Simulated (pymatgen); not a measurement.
# Diffraction lines of CaFe₄Sb₁₂

CaFe₄Sb₁₂ is cubic, space group Im3̄ (No. 204). This is a computed pattern, not a measured one: kinematic X-ray intensities for Cu Kα radiation (1.5418 Å) from 5° to 65°, with the atoms at rest and neutral spherical atoms. Lines under 1 % of the strongest are left out.

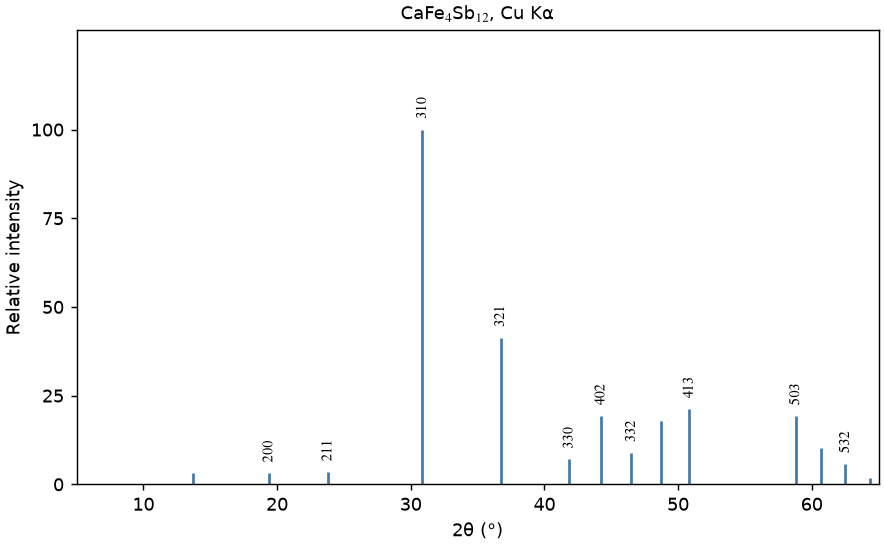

**What d belongs to the highest line, at 2θ = 30.87°?** d = λ / (2 sin θ) = 1.5418 / (2 × sin 15.435°) = 2.897 Å; the planes are (310).

**Where would the line at 36.71° stand with Co Kα radiation (1.79026 Å)?** The spacing stays at 2.448 Å, so sin θ = 1.79026 / (2 × 2.448) = 0.3657 and 2θ = 42.9°.

**The line at 36.71° is (321). How long is the edge of the cubic cell?** a = d√14 = 2.448 × 3.742 = 9.16 Å.

Cost of the run (pymatgen, X-ray powder pattern, CaFe4Sb12): 1.3 s of wall time on 1 thread of Arm Neoverse V2, shared host.
